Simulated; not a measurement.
# N on WS2 (001), part 2 of 3

This session takes WS2 and sets out to cut and relax a (001) slab, then find where and how strongly N adsorbs.

DFT PBE+D3(BJ), scalar-relativistic, plane waves, PAW. Earlier steps stand in the parts before.

### 4 N at the top (S) site

The COD entry's cell or inner coordinates are ideal or old and differ from later refinements, so a difference from it is no clean test against experiment.

With the adsorbate the run is spin-polarised.

Contents of input.yaml:

```yaml
crystal:
  lattice:
    - [3.1542063715, 0.0, 0.0]
    - [-1.5771031858, 2.7316228465, 0.0]
    - [0.0, 0.0, 46.4292016875]
  atoms:
    - { symbol: S, position: [0.3333333333, 0.6666666667, 0.1830744379] }
    - { symbol: W, position: [0.6666666667, 0.3333333333, 0.216990567] }
    - { symbol: S, position: [0.3333333333, 0.6666666667, 0.2509066961] }
    - { symbol: S, position: [0.6666666667, 0.3333333333, 0.3138100698] }
    - { symbol: W, position: [0.3333333333, 0.6666666667, 0.3477261989] }
    - { symbol: S, position: [0.6666666667, 0.3333333333, 0.381642328] }
    - { symbol: S, position: [0.3333333333, 0.6666666667, 0.4445457017] }
    - { symbol: W, position: [0.6666666667, 0.3333333333, 0.4784603845] }
    - { symbol: S, position: [0.3333333333, 0.6666666667, 0.512375241] }
    - { symbol: S, position: [0.6666666667, 0.3333333333, 0.5752594935] }
    - { symbol: W, position: [0.3333333333, 0.6666666667, 0.6091749435] }
    - { symbol: S, position: [0.6666666667, 0.3333333333, 0.6430913877] }
    - { symbol: S, position: [0.3333333333, 0.6666666667, 0.7061445434] }
    - { symbol: W, position: [0.6666666667, 0.3333333333, 0.7400784935] }
    - { symbol: S, position: [0.3333333333, 0.6666666667, 0.7740477929] }
    - { symbol: "N", position: [0.3333333333, 0.6666666667, 0.812385734], spin: 3.0 }
basis:
  ecutwfc: 420
kpoints:
  mp_grid: { grid: [9, 9, 1] }
hamiltonian:
  xc: pbe
  dispersion: d3bj
scf:
  occupations: { method: gaussian, width: 0.05 }
output:
  forces: true
  eigenvalues: true
  populations: true
magnetization:
  spin_polarized: true
relax:
  adjacent_minimum: "off"
  f_tol: 0.03
  max_steps: 70
  constraints: [{ sites: [0, 1, 2, 3, 4, 5, 6] }]
efield:
  axis: 3
  dipole_correction: true
  ramp_width: 0.04
```

The run is started by

```bash
> dft run input.yaml --threads 4 --pin off --max-ram 10240MiB --backend cpu --events-out ev --progress --plain --runs-dir out
```

Standard output:

```text
Warning: RAYON_NUM_THREADS=4 ignored (pool sized by the plan → 4); use --threads N
Engine: dft, x86_64-unknown-linux-gnu
Pseudopotentials: kind: paw
Pseudopotential: S, paw, valence charge 6, recommended cutoff 420 eV (normal), S.paw
Pseudopotential: W, paw, valence charge 14, recommended cutoff 420 eV (normal), W.paw
Pseudopotential: N, paw, valence charge 5, recommended cutoff 420 eV (normal), N.paw
Functional definition: PBE
  parameter kappa = 0.804
  parameter beta = 0.06672455060314922
  exchange = pbe_x(kappa = kappa, mu = beta*pi^2/3)
  correlation = pbe_c(beta = beta)
Crystal: 16 atoms, lattice volume = 400.039 Å³
Basis set: ecut = 420 eV, 7739 PW (Γ), exchange–correlation on 48×48×640 points (8 copies of the dense FFT grid, shifted against one another)
Bands: 85, of which v1, the nominal top of the filled ones, is band 68 counted from 1 (67 counted from 0)
Symmetry: 6 space group operations
k-points: 12 of 81 (time reversal used)
Non-local potential: S, projectors of the file, l = 0: 2, l = 1: 2, l = 2: 2
Non-local potential: W, projectors of the file, l = 0: 3, l = 1: 2, l = 2: 2, l = 3: 1
Non-local potential: N, projectors of the file, l = 0: 2, l = 1: 2, l = 2: 1
PAW form: soft (Blöchl's): semilocal exchange-correlation on the pseudo side does not see the compensation charge
PAW one-centre angular grid: S, 110 points (default); XC on 64 Gauss nodes
PAW one-centre angular grid: W, 590 points (default); XC on 64 Gauss nodes
PAW one-centre angular grid: N, 110 points (default); XC on 64 Gauss nodes
Starting moments: Σ|m| = 3 μB on 1 of 16 sites
Initial wavefunctions: pseudopotential atomic-orbital guess
Functional: x = pbe(κ = 0.804, μ = 0.2195149727645171), c = pbe(β = 0.06672455060314922)
SCF iter   1: F=—  HF=-61342.943253 eV  |F-HF|=—  |Δ(HF+E_count)|=         —  Δρ=2.78e-2 (↑2.43e-2 ↓2.78e-2)  dr2=7.04e0  dr2_m=1.02e0  M=1.333 μB ∫|m|=1.584 μB  β_m=0.54  ethr=3.10e-3  p=0.000 e·Å  D=3.91e-7 V/Å  ΔV_dip=-0.00 eV  dr2_dipole=4.70e-3  V_vac-E_F(+/−)=5.32/5.32 eV  ⟨swp⟩=7.7  Hψ=9572  notcnv=0
Mixer restart at iter 1: flushing history
efield: sawtooth ramp at fractional position 0.9777 (placed from the atoms, in the widest stretch of the axis that holds none; the zero of the levels goes with the place), width 0.0400; the density the first Hamiltonian is built on has a dipole p = 0.000 e·Å; the dipole correction subtracts the counter field D = 3.91e-7 V/Å, which shifts the + side's vacuum level by -0.00 eV against the − side's; the planar-averaged density in the ramp window peaks in size at 1.1e-6 e/Å³
preconditioner: auto → LDOS  [metal: Δε(μ)=0.047 eV  Ē_g=8.937 eV  σ=0.050 eV  W_gap=0.47  n_scr=32 (ndim 8)  ℏωp=18.1 eV  f_vac=0.312  D(μ)=2.82/eV (n_scr^D=16)]
spin=Collinear: LDOS preconditioning applied to the charge; magnetization (m = ρ↑ − ρ↓) channel mixes plain (no charge-response kernel on spin).
SCF iter   2: F=—  HF=-61342.289057 eV  |F-HF|=—  |Δ(HF+E_count)|=   6.54e-1  Δρ=1.63e-2 (↑1.44e-2 ↓1.63e-2)  dr2=2.08e0  dr2_m=3.90e-1  M=1.144 μB ∫|m|=1.419 μB  β_m=0.85  ethr=3.10e-3  p=-0.027 e·Å  D=-1.23e-2 V/Å  ΔV_dip=0.57 eV  dr2_dipole=2.79e-2  V_vac-E_F(+/−)=5.49/4.92 eV  ⟨swp⟩=2.1  Hψ=3330  notcnv=0  defer=267  κ⁻¹=1.0e0(r=1)
preconditioner: auto → Resta (q_TF=auto, 2.276 Å⁻¹)  ε∞=5.3  [insulator: Δε(μ)=0.090 eV  Ē_g=8.717 eV  σ=0.050 eV  W_gap=0.58  n_scr=32 (ndim 8)  ℏωp=18.1 eV  f_vac=0.313  D(μ)=0.60/eV (n_scr^D=6)  ε∞_Penn≈5.3  vacuum switching on, ρ_ref=5.5e-3 e/Å³]
spin=Collinear: Resta preconditioning applied to the charge; magnetization (m = ρ↑ − ρ↓) channel mixes plain (no charge-response kernel on spin).
density mixer auto → broyden: gapped, with many states about μ (density of states about μ 0.36 of a free-electron gas's, 32 screened modes)
SCF iter   3: F=—  HF=-61342.489355 eV  |F-HF|=—  |Δ(HF+E_count)|=   2.00e-1  Δρ=6.98e-3 (↑6.98e-3 ↓6.73e-3)  dr2=5.59e-1  dr2_m=2.73e-2  M=1.000 μB ∫|m|=1.236 μB  β_m=0.63  ethr=1.54e-3  p=-0.070 e·Å  D=-3.16e-2 V/Å  ΔV_dip=1.47 eV  dr2_dipole=2.65e-2  V_vac-E_F(+/−)=6.14/4.68 eV  ⟨swp⟩=2.5  Hψ=3253  notcnv=0  defer=267  κ⁻¹=8.7e-2(r=2)
SCF iter   4: F=—  HF=-61342.526167 eV  |F-HF|=—  |Δ(HF+E_count)|=   3.68e-2  Δρ=3.58e-3 (↑3.15e-3 ↓3.58e-3)  dr2=1.09e-1  dr2_m=3.37e-3  M=1.000 μB ∫|m|=1.164 μB  β_m=1.00  ethr=4.14e-4  p=-0.111 e·Å  D=-5.00e-2 V/Å  ΔV_dip=2.32 eV  dr2_dipole=2.05e-4  V_vac-E_F(+/−)=6.83/4.51 eV  ⟨swp⟩=2.9  Hψ=2906  notcnv=0  defer=248  κ⁻¹=1.3e-2(r=3)
SCF iter   5: F=—  HF=-61342.595682 eV  |F-HF|=—  |Δ(HF+E_count)|=         —  Δρ=1.92e-3 (↑1.92e-3 ↓1.84e-3)  dr2=4.01e-2  dr2_m=1.11e-3  M=1.000 μB ∫|m|=1.121 μB  β_m=1.00  ethr=8.11e-5  p=-0.116 e·Å  D=-5.26e-2 V/Å  ΔV_dip=2.44 eV  dr2_dipole=1.16e-3  V_vac-E_F(+/−)=6.99/4.54 eV  ⟨swp⟩=2.4  Hψ=3472  notcnv=0  defer=238  κ⁻¹=1.3e-2(r=3)
SCF iter   6: F=—  HF=-61342.569274 eV  |F-HF|=—  |Δ(HF+E_count)|=   2.64e-2  Δρ=9.21e-4 (↑8.12e-4 ↓9.21e-4)  dr2=1.03e-2  dr2_m=1.19e-4  M=1.000 μB ∫|m|=1.116 μB  β_m=1.00  ethr=2.97e-5  p=-0.125 e·Å  D=-5.64e-2 V/Å  ΔV_dip=2.62 eV  dr2_dipole=1.14e-4  V_vac-E_F(+/−)=7.06/4.45 eV  ⟨swp⟩=2.0  Hψ=3128  notcnv=0  defer=238  κ⁻¹=1.3e-3(r=4)
SCF iter   7: F=—  HF=-61342.568168 eV  |F-HF|=—  |Δ(HF+E_count)|=   1.11e-3  Δρ=3.75e-4 (↑3.62e-4 ↓3.75e-4)  dr2=1.72e-3  dr2_m=1.34e-4  M=1.000 μB ∫|m|=1.128 μB  β_m=1.00  ethr=7.60e-6  p=-0.129 e·Å  D=-5.83e-2 V/Å  ΔV_dip=2.70 eV  dr2_dipole=7.63e-7  V_vac-E_F(+/−)=7.07/4.37 eV  ⟨swp⟩=2.9  Hψ=3404  notcnv=0  defer=239  κ⁻¹=1.5e-4(r=5)
SCF iter   8: F=—  HF=-61342.569154 eV  |F-HF|=—  |Δ(HF+E_count)|=   9.86e-4  Δρ=1.99e-4 (↑1.99e-4 ↓1.84e-4)  dr2=5.12e-4  dr2_m=2.83e-6  M=1.000 μB ∫|m|=1.138 μB  β_m=1.00  ethr=1.27e-6  p=-0.130 e·Å  D=-5.86e-2 V/Å  ΔV_dip=2.72 eV  dr2_dipole=1.49e-6  V_vac-E_F(+/−)=7.07/4.35 eV  ⟨swp⟩=2.5  Hψ=3249  notcnv=0  defer=239  κ⁻¹=3.0e-5(r=6)
SCF iter   9: F=—  HF=-61342.568972 eV  |F-HF|=—  |Δ(HF+E_count)|=   1.82e-4  Δρ=1.37e-4 (↑1.05e-4 ↓1.37e-4)  dr2=1.27e-4  dr2_m=2.98e-5  M=1.000 μB ∫|m|=1.137 μB  β_m=1.00  ethr=3.79e-7  p=-0.130 e·Å  D=-5.87e-2 V/Å  ΔV_dip=2.72 eV  dr2_dipole=7.35e-6  V_vac-E_F(+/−)=7.08/4.35 eV  ⟨swp⟩=2.3  Hψ=3200  notcnv=0  defer=239  κ⁻¹=6.8e-6(r=7)
SCF iter  10: F=—  HF=-61342.569055 eV  |F-HF|=—  |Δ(HF+E_count)|=   8.35e-5  Δρ=6.63e-5 (↑6.10e-5 ↓6.63e-5)  dr2=4.52e-5  dr2_m=8.86e-7  M=1.000 μB ∫|m|=1.133 μB  β_m=1.00  ethr=9.43e-8  p=-0.131 e·Å  D=-5.91e-2 V/Å  ΔV_dip=2.74 eV  dr2_dipole=1.41e-7  V_vac-E_F(+/−)=7.10/4.35 eV  ⟨swp⟩=2.9  Hψ=3886  notcnv=0  defer=239  κ⁻¹=3.4e-6(r=8)
SCF iter  11: F=-61342.569071 eV  HF=-61342.569077 eV  |F-HF|=6.55e-6  |Δ(HF+E_count)|=   2.18e-5  Δρ=2.48e-5 (↑2.27e-5 ↓2.48e-5)  dr2=1.54e-5  dr2_m=3.31e-7  M=1.000 μB ∫|m|=1.133 μB  ethr=1.67e-8  p=-0.131 e·Å  D=-5.92e-2 V/Å  ΔV_dip=2.75 eV  dr2_dipole=1.04e-6  V_vac-E_F(+/−)=7.10/4.36 eV  ⟨swp⟩=12.3  Hψ=11873  notcnv=0
SCF 1 converged in 11 iterations: F = -61342.569071 eV  dr2 = 1.54e-5
relax step   1: F+E_penalty+E_count = -61342.56907068 eV  Δ(F+E_penalty+E_count) = +0.000e0 eV  max|allowed force component| = 3.831e0 eV/Å  Δτ_max = 0.0000 Å  (11 SCF iters, dr2 threshold 2.25e-5 eV, accepted)
[... from here on, the SCF cycles and remarks between the steps are left out ...]
relax step   2: F+E_penalty+E_count = -61342.83083453 eV  Δ(F+E_penalty+E_count) = -2.618e-1 eV  max|allowed force component| = 3.178e0 eV/Å  Δτ_max = 0.0488 Å  (7 SCF iters, dr2 threshold 1.00e-4 eV, accepted)
relax step   3: F+E_penalty+E_count = -61343.11005648 eV  Δ(F+E_penalty+E_count) = -2.792e-1 eV  max|allowed force component| = 1.124e0 eV/Å  Δτ_max = 0.0917 Å  (7 SCF iters, dr2 threshold 1.00e-4 eV, accepted)
relax step   4: F+E_penalty+E_count = -61343.13165781 eV  Δ(F+E_penalty+E_count) = -2.160e-2 eV  max|allowed force component| = 1.702e-1 eV/Å  Δτ_max = 0.0274 Å  (11 SCF iters, dr2 threshold 1.00e-4 eV, accepted)
relax step   5: F+E_penalty+E_count = -61343.13242710 eV  Δ(F+E_penalty+E_count) = -7.693e-4 eV  max|allowed force component| = 8.704e-2 eV/Å  Δτ_max = 0.0198 Å  (12 SCF iters, dr2 threshold 1.81e-6 eV, accepted)
relax step   6: F+E_penalty+E_count = -61343.13279525 eV  Δ(F+E_penalty+E_count) = -3.682e-4 eV  max|allowed force component| = 3.457e-2 eV/Å  Δτ_max = 0.0065 Å  (12 SCF iters, accepted)
relax step   7: F+E_penalty+E_count = -61343.13288547 eV  Δ(F+E_penalty+E_count) = -9.022e-5 eV  max|allowed force component| = 1.572e-3 eV/Å  Δτ_max = 0.0031 Å  (7 SCF iters, accepted)
SCF converged after 7 iterations
Stability not checked: this state was not tested for a lower state beside it, because the mixer in use, unlike msr1, does not test its closes by its own steps (another_mixer; see scf.mixing.algorithm and scf.lower_state_search)
Magnetization: 0.8474 μB (67.9237 up, 67.0763 down)
Absolute magnetization: 0.9339 μB (∫|ρ↑−ρ↓|, with the PAW one-centre terms)
Spin contamination: 0.0170 ħ² per cell (⟨S²⟩ above its minimum at these occupations)
Per-site moments (μB) at R_I (Å): [(-3.944117573469393e-8, 0.9930902661315365), (9.256698652527611e-7, 0.9930902661315361), (8.277247901540707e-7, 0.9930902661315361), (5.7417212605307e-7, 0.9930902661315371), (8.533455275166174e-6, 0.993090266131535), (3.6869344754925632e-6, 0.993090266131535), (3.080558488804325e-6, 0.9930590306303729), (1.9316535531750885e-5, 0.9930590306303729), (-3.205347733991217e-6, 0.9930836909598181), (0.00012622211634559483, 0.9930442187426246), (0.00020802414853241338, 0.9930442187426246), (-0.0001947399452980443, 0.9932244506037706), (0.018700461074191887, 0.9888028714385199), (0.12638198637396603, 0.9888028714385199), (-0.003748626531150331, 0.632697849797884), (0.34937078139088623, 0.632697849797884)]
Free energy (F): -61343.132885 eV
Harris-Foulkes:  -61343.132886 eV  (|F-HF|=2.76e-8)
Internal energy: -61343.130413 eV  (E = F + TS)
E sigma→0 (E₀):  -61343.131649 eV
Entropy (-TS):   -0.002472 eV (-0.155 meV/atom)
Fermi energy:    5.777256 eV
Dipole field:    D = -0.069970 V/Å  (p = -0.154687 e·Å, saw-weighted, corrected)
Work function:   Φ+ = 8.2456 eV   Φ− = 4.9970 eV
Levels:          The Fermi level and band energies are counted from a zero that moves with the ramp; work functions are not
--- Per-component energies (eV) ---
  E_band       = -1714.913569
  E_kinetic    = 3464.023901
  E_local      = -169288.590131  (includes V_loc(G=0)·N_el)
  E_nonlocal   = 334.149656
  E_hartree    = 83312.377346
  E_xc         = -2371.130388
  E_vxc        = -2151.959509  (∫ρ·V_xc dr)
  E_paw        = -48942.578203  (= ΣΔE_a)
  E_vpaw       = -694.304595  (= ΣTr[D̂ρ^β])
  E_aug_tail   = -0.000229  (compensation charges beyond the density's cutoff)
  E_efield     = 0.005412  (sawtooth field / dipole correction)
  E_vefield    = -3.030058  (∫n·V_field dr)
  E_ewald      = 72154.957551
  E_disp       = -6.345328  (pairwise vdW)
  E_smearing   = -0.002472  (= −TS)
  E_closure    = -0.000000  (closes the sum)
  Σ components = -61343.132885   (vs F -61343.132885, Δ=0.00e0)
--- Forces (eV/Å), atoms counted from 1 ---
  atom   1  S      0.00000000    -0.00000000    -0.05090227
  atom   2  W     -0.00000000     0.00000000     0.03114530
  atom   3  S      0.00000000    -0.00000000     0.01528676
  atom   4  S     -0.00000000     0.00000000     0.00241505
  atom   5  W      0.00000000    -0.00000000     0.00185626
  atom   6  S     -0.00000000     0.00000000    -0.00031163
  atom   7  S      0.00000000    -0.00000000     0.00086936
  atom   8  W     -0.00000000     0.00000000    -0.00047184
  atom   9  S      0.00000000    -0.00000000     0.00042549
  atom  10  S     -0.00000000     0.00000000    -0.00032661
  atom  11  W      0.00000000    -0.00000000     0.00036023
  atom  12  S     -0.00000000    -0.00000000    -0.00014110
  atom  13  S      0.00000000    -0.00000000    -0.00157151
  atom  14  W      0.00000000    -0.00000000     0.00130653
  atom  15  S      0.00000000    -0.00000000    -0.00063420
  atom  16  N     -0.00000000    -0.00000000     0.00071429
  max |Σ_I F_I| component: 2.01e-5 eV/Å
--- Band table (eV; the first three rows and the last of 24) ---
  k-point 0 ↑: bands = ["-68.8292", "-68.8284", "-68.8117", "-68.7654", "-68.5369", "-33.1303", "-33.1291", "-33.1130", "-33.0669", "-32.9477", "-32.9477", "-32.9462", "-32.9462", "-32.9301", "-32.9301", "-32.8836", "-32.8836", "-32.8219", "-32.7215", "-32.7215", "-12.6801", "-9.9114", "-9.8332", "-9.7454", "-9.6771", "-9.1317", "-8.3649", "-8.2082", "-8.0476", "-7.9360", "-6.2578", "-1.8976", "-1.6406", "-1.2993", "-0.9645", "-0.5192", "1.8846", "2.0936", "2.0936", "2.0982", "2.2510", "2.2510", "2.2635", "2.2635", "2.2723", "2.2723", "2.3199", "2.3199", "2.5775", "3.1110", "3.1110", "3.1887", "3.4860", "3.4860", "3.5160", "3.5160", "3.5344", "3.5344", "3.5763", "3.5763", "3.8238", "4.4751", "4.9415", "5.1550", "5.1550", "5.3300", "5.5951", "5.7420", "8.0044", "8.0044", "8.0120", "8.0120", "8.0295", "8.0295", "8.0629", "8.0629", "8.0900", "8.0900", "8.1445", "8.1445", "8.2003", "8.2003", "8.2416", "8.2417", "8.2963"]
[... 3 lines left out ...]
--- Relaxed structure (7 steps of the walk, 7 accepted, 0 SCFs on fresh bases) ---
  F+E_penalty+E_count = -61343.13288547 eV   max|allowed force component| = 1.572e-3 eV/Å
  atoms:
    - { symbol: S, position: [0.3333333333333333, 0.6666666666666666, 0.18307443789999997] }
    - { symbol: W, position: [0.6666666666666666, 0.3333333333333333, 0.216990567] }
    - { symbol: S, position: [0.3333333333333333, 0.6666666666666666, 0.2509066961] }
    - { symbol: S, position: [0.6666666666666666, 0.3333333333333333, 0.3138100698] }
    - { symbol: W, position: [0.3333333333333333, 0.6666666666666666, 0.3477261989] }
    - { symbol: S, position: [0.6666666666666666, 0.3333333333333333, 0.3816423279999999] }
    - { symbol: S, position: [0.3333333333333333, 0.6666666666666666, 0.4445457017] }
    - { symbol: W, position: [0.6666666666666666, 0.3333333333333333, 0.4784593372980038] }
    - { symbol: S, position: [0.3333333333333333, 0.6666666666666666, 0.5123749415166691] }
    - { symbol: S, position: [0.6666666666666666, 0.3333333333333333, 0.5752935612425435] }
    - { symbol: W, position: [0.3333333333333333, 0.6666666666666666, 0.6092060143841866] }
    - { symbol: S, position: [0.6666666666666666, 0.3333333333333333, 0.6431328541172151] }
    - { symbol: S, position: [0.3333333333333333, 0.6666666666666666, 0.706414226059646] }
    - { symbol: W, position: [0.6666666666666666, 0.3333333333333333, 0.7399871053427055] }
    - { symbol: S, position: [0.3333333333333333, 0.6666666666666666, 0.7756365786212491] }
    - { symbol: N, position: [0.3333333333333333, 0.6666666666666666, 0.8086721018148331] }
--- Löwdin populations: 16 sites ---
  site symbol       q [e]    m [muB]
     0      S      6.1084    -0.0000
     1      W     13.5432     0.0000
     2      S      6.1103     0.0000
     3      S      6.1090     0.0000
     4      W     13.5461     0.0000
     5      S      6.1085     0.0000
     6      S      6.1097     0.0000
     7      W     13.5460     0.0000
     8      S      6.1076    -0.0000
     9      S      6.1105     0.0002
    10      W     13.5461     0.0002
    11      S      6.1081    -0.0005
    12      S      6.0990     0.0402
    13      W     13.7127     0.1945
    14      S      5.3616    -0.0495
    15      N      5.4140     0.6236
  spilling = 0.010069 (of n_electrons = 135.000000)
```

Run time: 87 s. Hardware: 4 threads of AMD EPYC 9R45 (Zen 5), shared host; peak memory 1.5 GiB.

Relaxation path:

```csv
step,energy from step 1 (eV/cell),largest force component (eV/Å)
1,0.0000,3.8311
2,-0.2618,3.1777
3,-0.5410,1.1241
4,-0.5626,0.1702
5,-0.5634,0.0870
6,-0.5637,0.0346
7,-0.5638,0.0016
```

Step 1 is the start.

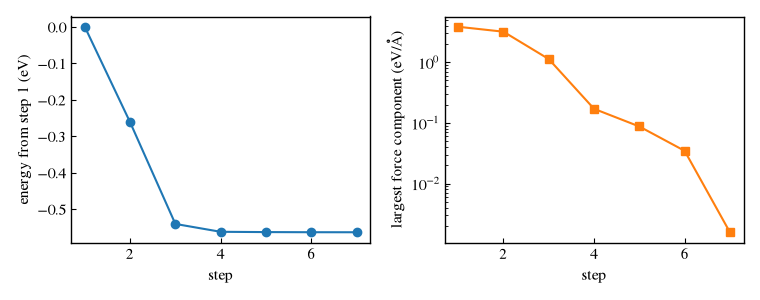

Energy and largest force along the relaxation.

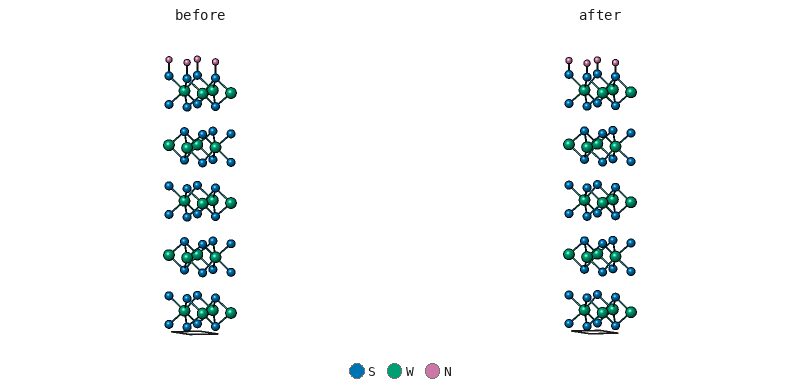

Before and after, at one scale.

This gives work function 8.25 eV (top face), 5.00 eV (bottom face); dipole along +c -0.155 e·Å per cell.

By site:

```
atom  moment in the atom's sphere (μB)  Löwdin electrons
  S1                              0.00              6.11
  W2                              0.00             13.54
  S3                              0.00              6.11
  S4                              0.00              6.11
  W5                              0.00             13.55
  S6                              0.00              6.11
  S7                              0.00              6.11
  W8                              0.00             13.55
  S9                              0.00              6.11
 S10                              0.00              6.11
 W11                              0.00             13.55
 S12                              0.00              6.11
 S13                              0.02              6.10
 W14                              0.13             13.71
 S15                              0.00              5.36
 N16                              0.35              5.41
```

The Löwdin counts miss 1.36 of the 135 electrons, which the atomic orbitals do not span, so they are no charges.

(Part 2 of 3 ends here.)
